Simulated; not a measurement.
## Geometry relaxation of Lu$_{2}$CCl$_{2}$ (part 1 of 2)

- system: Lu$_{2}$CCl$_{2}$ (R-3m, 5 atoms in the cell)
- method: DFT, PBE-D4, plane waves, PAW, no spin polarisation

The structure derives from a Materials Project entry. The geometry comes from this level: PBE.

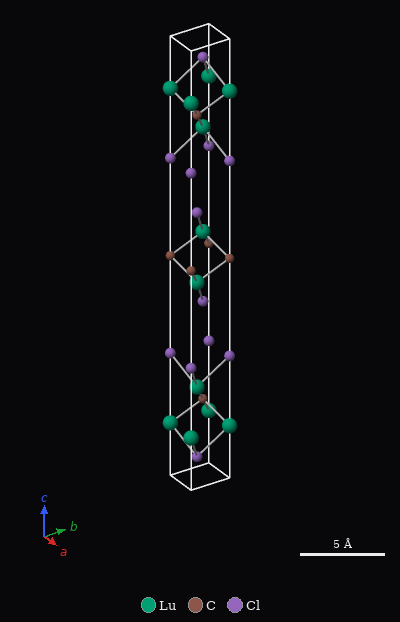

**Figure 1.** The input geometry (ball-and-stick view of the cell 3 times as large as that of the calculation, set on its symmetry axes, seen slightly off an axis). An atom can appear more than once, as a periodic image. Near neighbours in the periodic cell (some may lie outside the picture): Lu has 3 C at 2.44 Å and 3 Cl at 2.69 Å; C has 6 Lu at 2.44 Å; Cl has 3 Lu at 2.69 Å.

Input file
```yaml
crystal:
  lattice:
    - [1.7883599153, 1.0325100785, 9.0485974768]
    - [-1.7883599153, 1.0325100785, 9.0485974768]
    - [0.0, -2.065020157, 9.0485974768]
  atoms:
    - { symbol: Lu, position: [0.1191185778, 0.1191185778, 0.1191185778] }
    - { symbol: Lu, position: [0.8808814222, 0.8808814222, 0.8808814222] }
    - { symbol: C, position: [0.5, 0.5, 0.5] }
    - { symbol: Cl, position: [0.7220726313, 0.7220726313, 0.7220726313] }
    - { symbol: Cl, position: [0.2779273687, 0.2779273687, 0.2779273687] }
kpoints:
  mp_grid: { grid: [8, 8, 8] }
hamiltonian:
  xc: pbe
  dispersion: d4
scf:
  occupations: { method: fermi_dirac, width: 0.02 }
relax:
  f_tol: 0.005
  cell: {}
output:
  write_density: true
  write_potential: true
  elf: true
  volumetric_format: npy
```

Run on 4 threads of Arm Neoverse V2, 24 GiB of memory available, shared host.

Launched with:
```bash
dft run input.yaml --threads 4 --pin off --max-ram 5529MiB --backend cpu --events-out ev --progress --plain --runs-dir out
```

What the program printed
```
basis.fft_grid_basis auto: the FFT boxes are laid along the combinations [[1, -1, 0], [0, 1, 0], [0, -1, 1]] of the cell's own vectors, 3.577, 9.281 and 3.577 Å long. The dense box has 24×64×24 points. Along the cell's own vectors, as sized, it would have 64×64×64, 7.11 times as many. Of the 12 symmetry operations that the crystal satisfies within crystal.symmetry.tolerance (time reversal apart; of a slab, those that keep its plane) the dense box along the cell's own vectors carries 12, and the one as laid loses 8 of those. basis.fft_grid_basis: typed keeps the cell's own vectors: state it where this run's energies or levels are differenced outside the engine with another run's, or held beside a run that keeps those vectors. Those combinations have planes normal to reciprocal vector 3, as the cell's own vectors have. Each planar average written beside output.write_density, output.write_potential has a row for each plane of the box: 24. The volumetric files lie along those combinations, not along the cell's own vectors: a cube or XSF file states them, and fields.json those of NumPy files.
Engine: dft, aarch64-unknown-linux-gnu
Pseudopotentials: kind: paw
Pseudopotential: Lu, paw, valence charge 25, recommended cutoff 420 eV (normal), Lu.paw
Pseudopotential: C, paw, valence charge 4, recommended cutoff 420 eV (normal), C.paw
Pseudopotential: Cl, paw, valence charge 7, recommended cutoff 420 eV (normal), Cl.paw
Functional definition: PBE
  parameter kappa = 0.804
  parameter beta = 0.06672455060314922
  exchange = pbe_x(kappa = kappa, mu = beta*pi^2/3)
  correlation = pbe_c(beta = beta)
Crystal: 5 atoms, lattice volume = 100.249 Å³
Basis set: ecut = 420 eV, 1951 PW (Γ), FFT grids on a1−a2, a2, −a2+a3, exchange–correlation on 48×128×48 points (8 copies of the dense FFT grid, shifted against one another)
Bands: 41, of which v1, the nominal top of the filled ones, is band 34 counted from 1 (33 counted from 0)
Symmetry: 12 space group operations
Space group: R-3m (ITA 166), of the structure as read, at distance tolerance 4.6e-5 Å
k-points: 65 of 512
Non-local potential: Lu, projectors of the file, l = 0: 3, l = 1: 2, l = 2: 2, l = 3: 3
Non-local potential: C, projectors of the file, l = 0: 2, l = 1: 2, l = 2: 1
Non-local potential: Cl, projectors of the file, l = 0: 2, l = 1: 2, l = 2: 2
PAW form: soft (Blöchl's): semilocal exchange-correlation on the pseudo side does not see the compensation charge
PAW one-centre angular grid: Lu, 590 points (default); XC on 64 Gauss nodes
PAW one-centre angular grid: C, 110 points (default); XC on 64 Gauss nodes
PAW one-centre angular grid: Cl, 110 points (default); XC on 64 Gauss nodes
Initial density: superposition of atomic densities (neutral atoms: chi_scale 0, normalization atom), corrected by the library's trained network
Initial wavefunctions: pseudopotential atomic-orbital guess
Functional: x = pbe(κ = 0.804, μ = 0.2195149727645171), c = pbe(β = 0.06672455060314922)
SCF iter   1: F=—  HF=-31883.558333 eV  |F-HF|=—  |Δ(HF+E_count)|=         —  Δρ=3.12e-3  dr2=1.45e-2  ethr=1.77e-3  ⟨swp⟩=7.1  Hψ=12692  notcnv=0  defer=1
preconditioner: auto → Resta (q_TF=auto, 2.557 Å⁻¹)  ε∞=6.0  [insulator: Δε(μ)=0.923 eV  Ē_g=13.268 eV  σ=0.020 eV  W_gap=1.00  n_scr=30 (ndim 8)  ℏωp=29.7 eV  f_vac=0.108  D(μ)=0.00/eV (n_scr^D=0)  ε∞_Penn≈6.0]
SCF iter   2: F=—  HF=-31883.551171 eV  |F-HF|=—  |Δ(HF+E_count)|=   7.16e-3  Δρ=1.41e-3  dr2=1.75e-3  ethr=2.13e-5  ⟨swp⟩=3.3  Hψ=7259  notcnv=0  defer=134
SCF iter   3: F=—  HF=-31883.551035 eV  |F-HF|=—  |Δ(HF+E_count)|=   1.35e-4  Δρ=5.17e-4  dr2=2.55e-4  ethr=2.57e-6  ⟨swp⟩=2.9  Hψ=4796  notcnv=0  defer=134
SCF iter   4: F=—  HF=-31883.551081 eV  |F-HF|=—  |Δ(HF+E_count)|=   4.52e-5  Δρ=2.38e-4  dr2=5.69e-5  ethr=3.75e-7  ⟨swp⟩=3.5  Hψ=7152  notcnv=0  defer=134
SCF iter   5: F=—  HF=-31883.551053 eV  |F-HF|=—  |Δ(HF+E_count)|=   2.76e-5  Δρ=9.58e-5  dr2=1.13e-5  ethr=8.36e-8  ⟨swp⟩=3.0  Hψ=5795  notcnv=0  defer=134
SCF iter   6: F=—  HF=-31883.551057 eV  |F-HF|=—  |Δ(HF+E_count)|=   4.43e-6  Δρ=3.72e-5  dr2=1.14e-6  ethr=1.66e-8  ⟨swp⟩=3.1  Hψ=6077  notcnv=0  defer=134
SCF iter   7: F=—  HF=-31883.551059 eV  |F-HF|=—  |Δ(HF+E_count)|=   1.53e-6  Δρ=9.88e-6  dr2=1.11e-7  ethr=1.68e-9  ⟨swp⟩=2.1  Hψ=4454  notcnv=0  defer=134
SCF iter   8: F=-31883.551059 eV  HF=-31883.551059 eV  |F-HF|=1.83e-8  |Δ(HF+E_count)|=   9.53e-8  Δρ=3.71e-6  dr2=1.01e-8  ethr=1.47e-10  ⟨swp⟩=12.2  Hψ=27585  notcnv=0
SCF 1 converged in 8 iterations: F = -31883.551059 eV  dr2 = 1.01e-8
  Residual-converged pass: ⟨swp⟩=1.0  Hψ=2928  notcnv=0  max |occ|·‖R‖ = 7.1e-9 eV (tolerance 1.0e-8 eV)  dr2=1.01e-8  dr2_onsite=3.01e-9  max |Δocc| = 1.7e-22
  greatest PAW one-centre occupation: 0.998 electrons in one spin orbital (limit 2), on the Lu atom at site 1 (counted from 0), in its partial waves of l = 0
relax step   1: F+E_penalty+E_count = -31883.55105902 eV  Δ(F+E_penalty+E_count) = +0.000e0 eV  max|allowed force component| = 1.349e-2 eV/Å  Δτ_max = 0.0000 Å  P = +0.354 GPa  Ω = 100.249 Å³  (8 SCF iters, dr2 threshold 1.00e-7 eV, accepted)
Crystal: 5 atoms, lattice volume = 102.652 Å³
Basis set: ecut = 420 eV, 1987 PW (Γ), FFT grids on a1−a2, a2, −a2+a3, exchange–correlation on 48×128×48 points (8 copies of the dense FFT grid, shifted against one another)
Initial density: handed on by an earlier stage of this run
Initial wavefunctions: those handed on with the density
iter 1 solved again at ethr=2.35e-4 eV; its pass at ethr=3.10e-3 eV (dr2=1.60e-1 eV) is discarded
SCF iter   1: F=—  HF=-31883.584158 eV  |F-HF|=—  |Δ(HF+E_count)|=         —  Δρ=6.39e-3  dr2=1.59e-1  ethr=2.35e-4  ⟨swp⟩=2.6  Hψ=17065  notcnv=0
preconditioner: auto → Resta (q_TF=auto, 2.547 Å⁻¹)  ε∞=5.9  [insulator: Δε(μ)=0.958 eV  Ē_g=13.239 eV  σ=0.020 eV  W_gap=1.00  n_scr=30 (ndim 8)  ℏωp=29.3 eV  f_vac=0.132  D(μ)=0.00/eV (n_scr^D=0)  ε∞_Penn≈5.9]
SCF iter   2: F=—  HF=-31883.553394 eV  |F-HF|=—  |Δ(HF+E_count)|=   3.08e-2  Δρ=2.94e-3  dr2=3.87e-2  ethr=2.33e-4  ⟨swp⟩=4.3  Hψ=5392  notcnv=0
SCF iter   3: F=—  HF=-31883.543326 eV  |F-HF|=—  |Δ(HF+E_count)|=   1.01e-2  Δρ=1.05e-3  dr2=3.19e-3  ethr=5.69e-5  ⟨swp⟩=4.9  Hψ=6038  notcnv=0
SCF iter   4: F=—  HF=-31883.542867 eV  |F-HF|=—  |Δ(HF+E_count)|=   4.59e-4  Δρ=6.68e-4  dr2=7.58e-4  ethr=4.69e-6  ⟨swp⟩=3.5  Hψ=6344  notcnv=0  defer=129
SCF iter   5: F=—  HF=-31883.542754 eV  |F-HF|=—  |Δ(HF+E_count)|=   1.13e-4  Δρ=3.88e-4  dr2=1.22e-4  ethr=1.12e-6  ⟨swp⟩=3.1  Hψ=6247  notcnv=0  defer=129
SCF iter   6: F=—  HF=-31883.542677 eV  |F-HF|=—  |Δ(HF+E_count)|=   7.70e-5  Δρ=1.85e-4  dr2=2.85e-5  ethr=1.79e-7  ⟨swp⟩=3.0  Hψ=6550  notcnv=0  defer=129
SCF iter   7: F=—  HF=-31883.542719 eV  |F-HF|=—  |Δ(HF+E_count)|=   4.17e-5  Δρ=5.80e-5  dr2=4.64e-6  ethr=4.19e-8  ⟨swp⟩=2.0  Hψ=4271  notcnv=0  defer=129
SCF iter   8: F=—  HF=-31883.542727 eV  |F-HF|=—  |Δ(HF+E_count)|=   8.22e-6  Δρ=2.39e-5  dr2=5.12e-7  ethr=6.82e-9  ⟨swp⟩=2.0  Hψ=4467  notcnv=0  defer=129
SCF iter   9: F=-31883.542729 eV  HF=-31883.542729 eV  |F-HF|=4.39e-8  |Δ(HF+E_count)|=   1.22e-6  Δρ=6.51e-6  dr2=4.72e-8  ethr=5.08e-10  ⟨swp⟩=14.3  Hψ=33220  notcnv=0
SCF 2 converged in 9 iterations: F = -31883.542729 eV  dr2 = 4.72e-8
relax step   2: F+E_penalty+E_count = -31883.54272861 eV  Δ(F+E_penalty+E_count) = +8.330e-3 eV  max|allowed force component| = 2.260e-1 eV/Å  Δτ_max = 0.0634 Å  P = +0.099 GPa  Ω = 102.652 Å³  energy of the carried Pulay correction = -1.157e-3 eV  (9 SCF iters, dr2 threshold 3.45e-7 eV, rejected (line search))
Crystal: 5 atoms, lattice volume = 101.680 Å³
Basis set: ecut = 420 eV, 1957 PW (Γ), FFT grids on a1−a2, a2, −a2+a3, exchange–correlation on 48×128×48 points (8 copies of the dense FFT grid, shifted against one another)
iter 1 solved again at ethr=6.52e-5 eV; its pass at ethr=3.10e-3 eV (dr2=4.43e-2 eV) is discarded
SCF iter   1: F=—  HF=-31883.563222 eV  |F-HF|=—  |Δ(HF+E_count)|=         —  Δρ=4.40e-3  dr2=4.36e-2  ethr=6.52e-5  ⟨swp⟩=3.0  Hψ=14923  notcnv=0
preconditioner: auto → Resta (q_TF=auto, 2.551 Å⁻¹)  ε∞=5.9  [insulator: Δε(μ)=0.892 eV  Ē_g=13.252 eV  σ=0.020 eV  W_gap=1.00  n_scr=30 (ndim 8)  ℏωp=29.5 eV  f_vac=0.112  D(μ)=0.00/eV (n_scr^D=0)  ε∞_Penn≈5.9]
SCF iter   2: F=—  HF=-31883.554013 eV  |F-HF|=—  |Δ(HF+E_count)|=   9.21e-3  Δρ=2.02e-3  dr2=1.01e-2  ethr=6.41e-5  ⟨swp⟩=4.4  Hψ=5364  notcnv=0
SCF iter   3: F=—  HF=-31883.551410 eV  |F-HF|=—  |Δ(HF+E_count)|=   2.60e-3  Δρ=6.95e-4  dr2=8.63e-4  ethr=1.49e-5  ⟨swp⟩=4.4  Hψ=5758  notcnv=0
SCF iter   4: F=—  HF=-31883.551516 eV  |F-HF|=—  |Δ(HF+E_count)|=   1.07e-4  Δρ=5.63e-4  dr2=3.48e-4  ethr=1.27e-6  ⟨swp⟩=3.2  Hψ=7395  notcnv=0
SCF iter   5: F=—  HF=-31883.551231 eV  |F-HF|=—  |Δ(HF+E_count)|=   2.85e-4  Δρ=2.03e-4  dr2=4.51e-5  ethr=5.12e-7  ⟨swp⟩=3.1  Hψ=6554  notcnv=0
SCF iter   6: F=—  HF=-31883.551224 eV  |F-HF|=—  |Δ(HF+E_count)|=   7.09e-6  Δρ=1.02e-4  dr2=9.59e-6  ethr=6.63e-8  ⟨swp⟩=3.4  Hψ=6630  notcnv=0
SCF iter   7: F=—  HF=-31883.551236 eV  |F-HF|=—  |Δ(HF+E_count)|=   1.18e-5  Δρ=3.37e-5  dr2=1.78e-6  ethr=1.41e-8  ⟨swp⟩=2.1  Hψ=4473  notcnv=0
SCF iter   8: F=—  HF=-31883.551237 eV  |F-HF|=—  |Δ(HF+E_count)|=   1.18e-6  Δρ=1.10e-5  dr2=1.21e-7  ethr=2.62e-9  ⟨swp⟩=2.5  Hψ=4771  notcnv=0
SCF iter   9: F=—  HF=-31883.551237 eV  |F-HF|=—  |Δ(HF+E_count)|=   3.63e-7  Δρ=2.84e-6  dr2=1.17e-8  ethr=1.78e-10  ⟨swp⟩=2.7  Hψ=5158  notcnv=0
SCF iter  10: F=—  HF=-31883.551237 eV  |F-HF|=—  |Δ(HF+E_count)|=   3.02e-8  Δρ=8.71e-7  dr2=8.42e-10  ethr=1.71e-11  ⟨swp⟩=3.4  Hψ=6653  notcnv=0
SCF iter  11: F=—  HF=-31883.551237 eV  |F-HF|=—  |Δ(HF+E_count)|=   1.41e-9  Δρ=2.86e-7  dr2=9.61e-11  ethr=1.24e-12  ⟨swp⟩=2.3  Hψ=4998  notcnv=0
SCF iter  12: F=-31883.551237 eV  HF=-31883.551237 eV  |F-HF|=0.00e0  |Δ(HF+E_count)|=  1.78e-10  Δρ=8.49e-8  dr2=8.69e-12  ethr=1.00e-12  ⟨swp⟩=9.3  Hψ=20791  notcnv=0
SCF 3 converged in 12 iterations: F = -31883.551237 eV  dr2 = 8.69e-12
relax step   3: F+E_penalty+E_count = -31883.55123725 eV  Δ(F+E_penalty+E_count) = -1.782e-4 eV  max|allowed force component| = 6.785e-2 eV/Å  Δτ_max = 0.0218 Å  P = -0.326 GPa  Ω = 101.680 Å³  energy of the carried Pulay correction = -6.922e-4 eV  (12 SCF iters, accepted)
Crystal: 5 atoms, lattice volume = 101.539 Å³
iter 1 solved again at ethr=3.58e-6 eV; its pass at ethr=3.10e-3 eV (dr2=2.44e-3 eV) is discarded
SCF iter   1: F=—  HF=-31883.552382 eV  |F-HF|=—  |Δ(HF+E_count)|=         —  Δρ=1.19e-3  dr2=2.17e-3  ethr=3.58e-6  ⟨swp⟩=3.4  Hψ=15454  notcnv=0
preconditioner: auto → Resta (q_TF=auto, 2.552 Å⁻¹)  ε∞=6.0  [insulator: Δε(μ)=0.922 eV  Ē_g=13.249 eV  σ=0.020 eV  W_gap=1.00  n_scr=30 (ndim 8)  ℏωp=29.5 eV  f_vac=0.116  D(μ)=0.00/eV (n_scr^D=0)  ε∞_Penn≈6.0]
SCF iter   2: F=—  HF=-31883.551986 eV  |F-HF|=—  |Δ(HF+E_count)|=   3.96e-4  Δρ=4.25e-4  dr2=1.69e-4  ethr=3.19e-6  ⟨swp⟩=3.2  Hψ=5163  notcnv=0
SCF iter   3: F=—  HF=-31883.551957 eV  |F-HF|=—  |Δ(HF+E_count)|=   2.92e-5  Δρ=2.10e-4  dr2=2.49e-5  ethr=2.48e-7  ⟨swp⟩=2.4  Hψ=5213  notcnv=0
SCF iter   4: F=—  HF=-31883.551957 eV  |F-HF|=—  |Δ(HF+E_count)|=   1.87e-7  Δρ=6.45e-5  dr2=3.61e-6  ethr=3.66e-8  ⟨swp⟩=2.1  Hψ=4959  notcnv=0
SCF iter   5: F=—  HF=-31883.551958 eV  |F-HF|=—  |Δ(HF+E_count)|=   8.35e-7  Δρ=4.76e-5  dr2=1.62e-6  ethr=5.31e-9  ⟨swp⟩=3.1  Hψ=6508  notcnv=0
SCF iter   6: F=-31883.551956 eV  HF=-31883.551956 eV  |F-HF|=3.87e-8  |Δ(HF+E_count)|=   2.05e-6  Δρ=1.37e-5  dr2=2.12e-7  ethr=6.13e-10  ⟨swp⟩=11.2  Hψ=30658  notcnv=0
SCF 4 converged in 6 iterations: F = -31883.551956 eV  dr2 = 2.12e-7
relax step   4: F+E_penalty+E_count = -31883.55195596 eV  Δ(F+E_penalty+E_count) = -7.187e-4 eV  max|allowed force component| = 4.081e-2 eV/Å  Δτ_max = 0.0064 Å  P = -0.063 GPa  Ω = 101.539 Å³  energy of the carried Pulay correction = -6.246e-4 eV  (6 SCF iters, dr2 threshold 4.17e-7 eV, accepted)
Crystal: 5 atoms, lattice volume = 101.571 Å³
iter 1 solved again at ethr=8.09e-7 eV; its pass at ethr=3.10e-3 eV (dr2=5.50e-4 eV) is discarded
SCF iter   1: F=—  HF=-31883.552134 eV  |F-HF|=—  |Δ(HF+E_count)|=         —  Δρ=4.33e-4  dr2=5.64e-4  ethr=8.09e-7  ⟨swp⟩=4.0  Hψ=14559  notcnv=0
preconditioner: auto → Resta (q_TF=auto, 2.552 Å⁻¹)  ε∞=5.9  [insulator: Δε(μ)=0.894 eV  Ē_g=13.251 eV  σ=0.020 eV  W_gap=1.00  n_scr=30 (ndim 8)  ℏωp=29.5 eV  f_vac=0.118  D(μ)=0.00/eV (n_scr^D=0)  ε∞_Penn≈5.9]
SCF iter   2: F=—  HF=-31883.552029 eV  |F-HF|=—  |Δ(HF+E_count)|=   1.05e-4  Δρ=1.89e-4  dr2=1.20e-4  ethr=8.09e-7  ⟨swp⟩=2.0  Hψ=4000  notcnv=0
SCF iter   3: F=—  HF=-31883.552002 eV  |F-HF|=—  |Δ(HF+E_count)|=   2.73e-5  Δρ=6.78e-5  dr2=1.09e-5  ethr=1.76e-7  ⟨swp⟩=2.0  Hψ=4315  notcnv=0
SCF iter   4: F=—  HF=-31883.552005 eV  |F-HF|=—  |Δ(HF+E_count)|=   3.54e-6  Δρ=5.17e-5  dr2=3.37e-6  ethr=1.60e-8  ⟨swp⟩=3.9  Hψ=7169  notcnv=0
SCF iter   5: F=—  HF=-31883.552003 eV  |F-HF|=—  |Δ(HF+E_count)|=   2.00e-6  Δρ=2.30e-5  dr2=7.59e-7  ethr=4.96e-9  ⟨swp⟩=3.0  Hψ=5976  notcnv=0
SCF iter   6: F=—  HF=-31883.552003 eV  |F-HF|=—  |Δ(HF+E_count)|=   1.60e-7  Δρ=1.15e-5  dr2=1.32e-7  ethr=1.12e-9  ⟨swp⟩=2.6  Hψ=5762  notcnv=0
SCF iter   7: F=-31883.552003 eV  HF=-31883.552003 eV  |F-HF|=1.08e-8  |Δ(HF+E_count)|=   1.90e-7  Δρ=2.51e-6  dr2=7.81e-9  ethr=1.53e-10  ⟨swp⟩=12.4  Hψ=26886  notcnv=0
SCF 5 converged in 7 iterations: F = -31883.552003 eV  dr2 = 7.81e-9
relax step   5: F+E_penalty+E_count = -31883.55200349 eV  Δ(F+E_penalty+E_count) = -4.753e-5 eV  max|allowed force component| = 2.054e-2 eV/Å  Δτ_max = 0.0072 Å  P = +0.067 GPa  Ω = 101.571 Å³  energy of the carried Pulay correction = -6.395e-4 eV  (7 SCF iters, dr2 threshold 1.04e-7 eV, accepted)
Crystal: 5 atoms, lattice volume = 101.554 Å³
iter 1 solved again at ethr=1.88e-7 eV; its pass at ethr=3.10e-3 eV (dr2=1.28e-4 eV) is discarded
SCF iter   1: F=—  HF=-31883.552100 eV  |F-HF|=—  |Δ(HF+E_count)|=         —  Δρ=2.13e-4  dr2=1.31e-4  ethr=1.88e-7  ⟨swp⟩=3.7  Hψ=14844  notcnv=0
preconditioner: auto → Resta (q_TF=auto, 2.552 Å⁻¹)  ε∞=5.9  [insulator: Δε(μ)=0.902 eV  Ē_g=13.251 eV  σ=0.020 eV  W_gap=1.00  n_scr=30 (ndim 8)  ℏωp=29.5 eV  f_vac=0.116  D(μ)=0.00/eV (n_scr^D=0)  ε∞_Penn≈5.9]
SCF iter   2: F=—  HF=-31883.552075 eV  |F-HF|=—  |Δ(HF+E_count)|=   2.51e-5  Δρ=1.02e-4  dr2=3.18e-5  ethr=1.88e-7  ⟨swp⟩=2.0  Hψ=3808  notcnv=0
SCF iter   3: F=—  HF=-31883.552069 eV  |F-HF|=—  |Δ(HF+E_count)|=   6.55e-6  Δρ=3.43e-5  dr2=2.18e-6  ethr=4.68e-8  ⟨swp⟩=2.0  Hψ=4095  notcnv=0
SCF iter   4: F=—  HF=-31883.552070 eV  |F-HF|=—  |Δ(HF+E_count)|=   1.53e-6  Δρ=2.63e-5  dr2=9.54e-7  ethr=3.21e-9  ⟨swp⟩=3.4  Hψ=6828  notcnv=0
SCF iter   5: F=—  HF=-31883.552070 eV  |F-HF|=—  |Δ(HF+E_count)|=   3.97e-7  Δρ=9.89e-6  dr2=2.13e-7  ethr=1.40e-9  ⟨swp⟩=3.1  Hψ=6417  notcnv=0
SCF iter   6: F=—  HF=-31883.552070 eV  |F-HF|=—  |Δ(HF+E_count)|=   3.72e-8  Δρ=4.21e-6  dr2=3.12e-8  ethr=3.13e-10  ⟨swp⟩=2.0  Hψ=4354  notcnv=0
SCF iter   7: F=-31883.552070 eV  HF=-31883.552070 eV  |F-HF|=3.49e-9  |Δ(HF+E_count)|=   2.63e-8  Δρ=1.19e-6  dr2=2.05e-9  ethr=3.88e-11  ⟨swp⟩=11.4  Hψ=25357  notcnv=0
SCF 6 converged in 7 iterations: F = -31883.552070 eV  dr2 = 2.05e-9
relax step   6: F+E_penalty+E_count = -31883.55206993 eV  Δ(F+E_penalty+E_count) = -6.644e-5 eV  max|allowed force component| = 2.168e-4 eV/Å  Δτ_max = 0.0035 Å  P = -0.002 GPa  Ω = 101.554 Å³  energy of the carried Pulay correction = -6.315e-4 eV  (7 SCF iters, dr2 threshold 2.64e-8 eV, accepted)
Initial wavefunctions: pseudopotential atomic-orbital guess (no wavefunctions were taken with the density)
iter 1 solved again at ethr=9.65e-8 eV; its pass at ethr=3.10e-3 eV (dr2=6.57e-5 eV) is discarded
SCF iter   1: F=—  HF=-31883.552691 eV  |F-HF|=—  |Δ(HF+E_count)|=         —  Δρ=6.13e-5  dr2=2.05e-7  ethr=9.65e-8  ⟨swp⟩=5.6  Hψ=25467  notcnv=0
preconditioner: auto → Resta (q_TF=auto, 2.552 Å⁻¹)  ε∞=5.9  [insulator: Δε(μ)=0.902 eV  Ē_g=13.250 eV  σ=0.020 eV  W_gap=1.00  n_scr=30 (ndim 8)  ℏωp=29.5 eV  f_vac=0.116  D(μ)=0.00/eV (n_scr^D=0)  ε∞_Penn≈5.9]
SCF iter   2: F=—  HF=-31883.552745 eV  |F-HF|=—  |Δ(HF+E_count)|=   5.45e-5  Δρ=3.27e-5  dr2=1.20e-7  ethr=3.02e-10  ⟨swp⟩=3.5  Hψ=7146  notcnv=0
SCF iter   3: F=—  HF=-31883.552755 eV  |F-HF|=—  |Δ(HF+E_count)|=   1.04e-5  Δρ=2.07e-5  dr2=2.20e-8  ethr=1.76e-10  ⟨swp⟩=3.6  Hψ=6678  notcnv=0
SCF iter   4: F=—  HF=-31883.552762 eV  |F-HF|=—  |Δ(HF+E_count)|=   6.98e-6  Δρ=6.73e-6  dr2=4.22e-9  ethr=3.23e-11  ⟨swp⟩=2.2  Hψ=4775  notcnv=0
SCF iter   5: F=—  HF=-31883.552763 eV  |F-HF|=—  |Δ(HF+E_count)|=   7.39e-7  Δρ=1.33e-6  dr2=3.33e-10  ethr=6.21e-12  ⟨swp⟩=2.1  Hψ=4771  notcnv=0
SCF iter   6: F=-31883.552763 eV  HF=-31883.552763 eV  |F-HF|=1.30e-9  |Δ(HF+E_count)|=   1.98e-8  Δρ=3.47e-7  dr2=3.12e-11  ethr=1.00e-12  ⟨swp⟩=8.1  Hψ=22630  notcnv=0
SCF 7 converged in 6 iterations: F = -31883.552763 eV  dr2 = 3.12e-11
relax step   7: F+E_penalty+E_count = -31883.55276321 eV  Δ(F+E_penalty+E_count) = -6.933e-4 eV  max|allowed force component| = 1.416e-4 eV/Å  Δτ_max = 0.0000 Å  P = +0.006 GPa  Ω = 101.554 Å³  stress off target by 1.24e-2 GPa  SCF on the basis re-selected at this cell (its energy is not comparable with the rows above)  (6 SCF iters)
```

The PBE-D4 relaxation behind this (5 atoms in its input) took 32 s (wall time) on 4 threads of Arm Neoverse V2. The machine was shared, so the time is rough. The program was a development build.
